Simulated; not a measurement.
**MgF+ (singlet): the correlation ladder at distance F1–Mg2 = 5.635 Å, cc-pVDZ**

How much of the correlation energy of MgF+ (singlet) does each wave-function method recover here?

Method: cc-pVDZ, core rule «outside noble gas», up to 6 orbitals frozen; program: unnamed code, Gaussian basis.

Plan: UHF; CCSD(T) on RHF; CCSD(T) on UHF; BCCD(T) on RHF; CISD; CCSDT(Q) on RHF; CCSDT(Q) on UHF; CCSDTQ on RHF; CASSCF and MRCISD+Q, 2 electrons in 2 orbitals; CASSCF and NEVPT2, 2 electrons in 2 orbitals.

41 further runs of the same task are left out: 22 for a known fault of the program, 15 that didn't finish, 4 set aside as unsound or not needed. Runs told in other sessions of the task aren't counted.

### Step 1. The system

The geometry derives from a PBE0/def2-TZVP stationary point (not a proven minimum). One bond is set to the value named and the two fragments are kept rigid.

2 atoms, charge 1, spin multiplicity 1.

Atoms are counted from 1 here; the program's logs count them from 0.

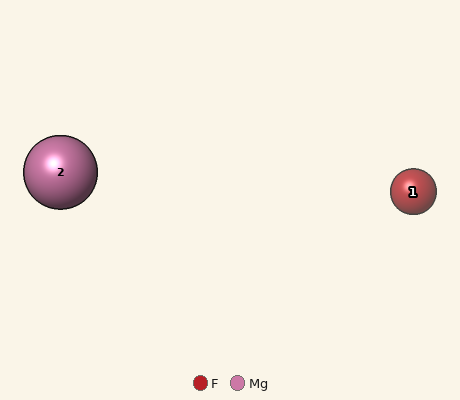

The geometry (fluorine red, magnesium pink); atoms are numbered from 1 in the order of the file.

In the tables R marks a restricted determinant and U an unrestricted one; 'pair' is the active space of 2 electrons in 2 orbitals; energies count from the table's Hartree-Fock row.

### Step 2. UHF

in.yaml

```yaml
crystal:
  periodic: [false, false, false]
  atoms:
    - {symbol: F, position_ang: [0.000000, 0.000000, 0.000000]}
    - {symbol: Mg, position_ang: [0.000000, 0.000000, 5.635000]}
basis:
  gaussian: {orbitals: cc-pVDZ}
total_charge: 1
magnetization: {spin_polarized: true, initial_magnetization: 0}
hamiltonian: {xc: hf}
output: {orbitals: {seedname: orbitals}}
```

Launch:

```console
> dft run in.yaml --threads 1 --pin off --events-out ev --progress --plain --max-ram 2393MiB
```

What it wrote:

```text
Functional definition: HF
  name "HF"
  cite "Fock, Z. Phys. 61, 126 (1930) doi:10.1007/BF01340294"
  parent pbe
  exchange = exact_x
  correlation = 0
291 factors; integrals over basis functions are off by at most 2.5e-4 eV
mean field evaluation 1: about -8109.1891 eV, gradient 5.9e1 eV
mean field evaluation 2: about -8109.1893 eV, gradient 5.9e1 eV
mean field evaluation 4: about -8108.1009 eV, gradient 6.2e1 eV
mean field evaluation 8: about -8097.4525 eV, gradient 6.8e1 eV
mean field evaluation 16: about -8122.3159 eV, gradient 9.1e-4 eV
mean field evaluation 32: about -8129.1207 eV, gradient 9.7e-1 eV
mean field evaluation 64: about -8122.3157 eV, gradient 9.5e-2 eV
mean field evaluation 96: about -8129.1206 eV, gradient 2.2e-3 eV
mean field evaluation 128: about -8122.5763 eV, gradient 1.0e1 eV
mean field -8129.14441088 eV, -298.7405469679 hartree, gradient 2.9e-6 eV, S^2 1.002068; 5 other end points of the search recorded, 0 dependent functions left out
reference -8129.14441088 eV, -298.7405469679 hartree; 10, 10 occupied and 22, 22 virtual orbitals, 291 factors
Total energy: -8129.14441088 eV, -298.7405469679 hartree
```

Wall time 0.54 s (1 thread of AMD EPYC 7B13, shared host).

From the report: ⟨S²⟩ of the determinant 1.002 (pure singlet: 0.00). The determinant of HF (⟨S²⟩ 1.00) is far from a pure spin state, so its energy mixes those of several spin states; that is harmless only where they are near-degenerate.

The unrestricted solution breaks the spin symmetry, so the restricted determinant is unstable here.

### Step 3. CCSD(T) on RHF

Edit in.yaml of step 2 so:

```diff
@@ -8,4 +8,3 @@
 total_charge: 1
-magnetization: {spin_polarized: true, initial_magnetization: 0}
-hamiltonian: {xc: hf}
-output: {orbitals: {seedname: orbitals}}
+magnetization: {spin_polarized: false}
+correlation: {method: ccsd_t, electrons: outside_noble_gas}
```

Same command.

What it wrote, cut to the lines that bear on the results:

```text
Functional definition: HF
  name "HF"
  cite "Fock, Z. Phys. 61, 126 (1930) doi:10.1007/BF01340294"
  parent pbe
[...]
291 factors; integrals over basis functions are off by at most 2.5e-4 eV
[...]
mean field -8122.31590666 eV, -298.4896040662 hartree, gradient 2.8e-6 eV, S^2 0.000000; 9 other end points of the search recorded, 0 dependent functions left out; unrestricted orbitals would lower it
[...]
determinant -8122.31590666 eV, -298.4896040662 hartree, with singles and doubles -8131.31085817 eV, -298.8201624374 hartree
determinant -8122.20611595 eV, -298.4855693322 hartree, with singles and doubles -8131.26590790 eV, -298.8185105452 hartree
determinant -8115.85387331 eV, -298.2521287206 hartree, with no singles and doubles
determinant -8122.31590666 eV, -298.4896040662 hartree, with singles and doubles -8132.60269962 eV, -298.8676367348 hartree
determinant -8122.20611595 eV, -298.4855693322 hartree, with singles and doubles -8132.59719425 eV, -298.8674344164 hartree
[...]
unrestricted determinant -8129.14441088 eV, -298.7405469679 hartree, S^2 1.0021
6 core orbitals not correlated: weight in the atoms' cores, before any rotation towards them, 1.000 or more for the frozen orbitals, at most 0.000 for the correlated occupied ones
reference -8122.31590666 eV, -298.4896040662 hartree; 4, 4 occupied and 22, 22 virtual orbitals, 291 factors
second order -13.44534100 eV of doubles, -0.00000000 eV of singles
cycle   1  -7.02195007 eV  change    -1.4e0 eV  update   1.3e-1
[...]
cycle  22  -10.28679111 eV  change    3.9e-6 eV  update   2.8e-7
perturbative correction -1.23396063 eV, -0.0453472167 hartree
WARN: the results are in doubt because among natural orbitals full CI differs from the method by +0.291 eV
Total energy: -8133.83665840 eV, -298.9129838836 hartree
In doubt: among natural orbitals full CI differs from the method by +0.291 eV
```

Run time: 1.7 s. Hardware: 1 thread of AMD EPYC 7B13, shared host.

From the report: correlation -11.5208 eV; T1 0.065; largest double amplitude 0.91. Mind the lines of doubt at the end of the log.

### Step 4. CCSD(T) on UHF

Edit in.yaml of step 3 so:

```diff
@@ -8,3 +8,3 @@
 total_charge: 1
-magnetization: {spin_polarized: false}
+magnetization: {spin_polarized: true, initial_magnetization: 0}
 correlation: {method: ccsd_t, electrons: outside_noble_gas}
```

Launched as before.

What it wrote, cut to the lines that bear on the results:

```text
Functional definition: HF
  name "HF"
  cite "Fock, Z. Phys. 61, 126 (1930) doi:10.1007/BF01340294"
  parent pbe
[...]
291 factors; integrals over basis functions are off by at most 2.5e-4 eV
[...]
mean field -8129.14441088 eV, -298.7405469679 hartree, gradient 2.1e-6 eV, S^2 1.002068; 10 other end points of the search recorded, 0 dependent functions left out
determinant -8129.14441088 eV, -298.7405469679 hartree, with singles and doubles -8133.26674537 eV, -298.8920399663 hartree
determinant -8129.12062532 eV, -298.7396728645 hartree, with singles and doubles -8133.24174010 eV, -298.8911210393 hartree
determinant -8122.31590665 eV, -298.4896040658 hartree, with singles and doubles -8131.31881829 eV, -298.8204549662 hartree
determinant -8129.14441088 eV, -298.7405469679 hartree, with singles and doubles -8133.26704685 eV, -298.8920510454 hartree
determinant -8129.12062532 eV, -298.7396728645 hartree, with singles and doubles -8133.24261901 eV, -298.8911533389 hartree
6 core orbitals not correlated: weight in the atoms' cores, before any rotation towards them, 1.000 or more for the frozen orbitals, at most 0.000 for the correlated occupied ones
reference -8129.14441088 eV, -298.7405469679 hartree; 4, 4 occupied and 22, 22 virtual orbitals, 291 factors
second order -3.82739785 eV of doubles, -0.00000000 eV of singles
cycle   1  -4.12263572 eV  change    2.5e-7 eV  update   5.1e-6
perturbative correction -0.02416031 eV, -0.0008878751 hartree
Total energy: -8133.29120691 eV, -298.8929389112 hartree
```

Wall time 2.1 s (1 thread of AMD EPYC 7B13, shared host).

From the report: ⟨S²⟩ of the determinant 1.002 (pure singlet: 0.00); correlation -4.1468 eV; T1 0.003; largest double amplitude 0.05. The determinant of CCSD(T) (⟨S²⟩ 1.00) is far from a pure spin state, so its energy mixes those of several spin states; high orders of coupled cluster remove much of that, low ones don't.

### Step 5. BCCD(T) on RHF

Edit in.yaml of step 4 so:

```diff
@@ -8,3 +8,3 @@
 total_charge: 1
-magnetization: {spin_polarized: true, initial_magnetization: 0}
-correlation: {method: ccsd_t, electrons: outside_noble_gas}
+magnetization: {spin_polarized: false}
+correlation: {method: bccd_t, electrons: outside_noble_gas}
```

The command is unchanged.

What it wrote, cut to the lines that bear on the results:

```text
Functional definition: HF
  name "HF"
  cite "Fock, Z. Phys. 61, 126 (1930) doi:10.1007/BF01340294"
  parent pbe
[...]
291 factors; integrals over basis functions are off by at most 2.5e-4 eV
[...]
mean field -8122.31590666 eV, -298.4896040662 hartree, gradient 2.8e-6 eV, S^2 0.000000; 9 other end points of the search recorded, 0 dependent functions left out; unrestricted orbitals would lower it
[...]
determinant -8122.31590666 eV, -298.4896040662 hartree, with singles and doubles -8131.31085817 eV, -298.8201624374 hartree
determinant -8122.20611595 eV, -298.4855693322 hartree, with singles and doubles -8131.26590790 eV, -298.8185105452 hartree
determinant -8115.85387331 eV, -298.2521287206 hartree, with no singles and doubles
determinant -8122.31590666 eV, -298.4896040662 hartree, with singles and doubles -8132.60269962 eV, -298.8676367348 hartree
determinant -8122.20611595 eV, -298.4855693322 hartree, with singles and doubles -8132.59719425 eV, -298.8674344164 hartree
[...]
unrestricted determinant -8129.14441088 eV, -298.7405469679 hartree, S^2 1.0021
6 core orbitals not correlated: weight in the atoms' cores, before any rotation towards them, 1.000 or more for the frozen orbitals, at most 0.000 for the correlated occupied ones
reference -8122.31590666 eV, -298.4896040662 hartree; 4, 4 occupied and 22, 22 virtual orbitals, 291 factors
second order -13.44534100 eV of doubles, -0.00000000 eV of singles
cycle   1  -10.20790117 eV  change    7.9e-2 eV  update   1.5e-1
[...]
cycle  16  -10.29395169 eV  change   -7.3e-7 eV  update   4.1e-7
perturbative correction -1.08484731 eV, -0.0398674034 hartree
WARN: the results are in doubt because among natural orbitals full CI differs from the method by +0.174 eV
Total energy: -8133.69470566 eV, -298.9077672165 hartree
In doubt: among natural orbitals full CI differs from the method by +0.174 eV
```

Wall time 1.7 s (1 thread of AMD EPYC 7B13, shared host).

From the report: correlation -11.3788 eV; largest double amplitude 0.88. The program marks this result as in doubt; its last lines say why.

### Step 6. CISD

Edit in.yaml of step 5 so:

```diff
@@ -8,3 +8,2 @@
 total_charge: 1
-magnetization: {spin_polarized: false}
-correlation: {method: bccd_t, electrons: outside_noble_gas}
+correlation: {active_space: {ras: {orbitals: [4, 0, 22], electrons: 8, max_holes: 2, max_particles: 2}, fixed_orbitals: true}}
```

Same command.

What it wrote:

```text
Functional definition: HF
  name "HF"
  cite "Fock, Z. Phys. 61, 126 (1930) doi:10.1007/BF01340294"
  parent pbe
  exchange = exact_x
  correlation = 0
291 factors; integrals over basis functions are off by at most 2.5e-4 eV
mean field evaluation 1: about -8109.1891 eV, gradient 8.4e1 eV
mean field evaluation 2: about -8109.1893 eV, gradient 8.4e1 eV
mean field evaluation 4: about -8108.1009 eV, gradient 8.8e1 eV
mean field evaluation 8: about -8097.4525 eV, gradient 9.6e1 eV
mean field evaluation 16: about -8122.3159 eV, gradient 1.1e-3 eV
mean field evaluation 32: about -8115.8539 eV, gradient 9.7e-7 eV
mean field evaluation 64: about -8121.8243 eV, gradient 1.3e1 eV
mean field evaluation 96: about -8122.1995 eV, gradient 7.6e-1 eV
mean field evaluation 128: about -8103.9342 eV, gradient 8.0e1 eV
mean field -8122.31590666 eV, -298.4896040662 hartree, gradient 2.8e-6 eV, S^2 0.000000; 9 other end points of the search recorded, 0 dependent functions left out
reference -8122.31590666 eV, -298.4896040662 hartree; 10, 10 occupied and 22, 22 virtual orbitals, 291 factors
state -8131.34723189 eV, -298.8214991469 hartree
Total energy: -8131.34723189 eV, -298.8214991469 hartree
```

It took 0.7 s on 1 thread of AMD EPYC 7B13, shared host.

From the report: 2,827 determinants.

(Part 1 of 2 ends here.)
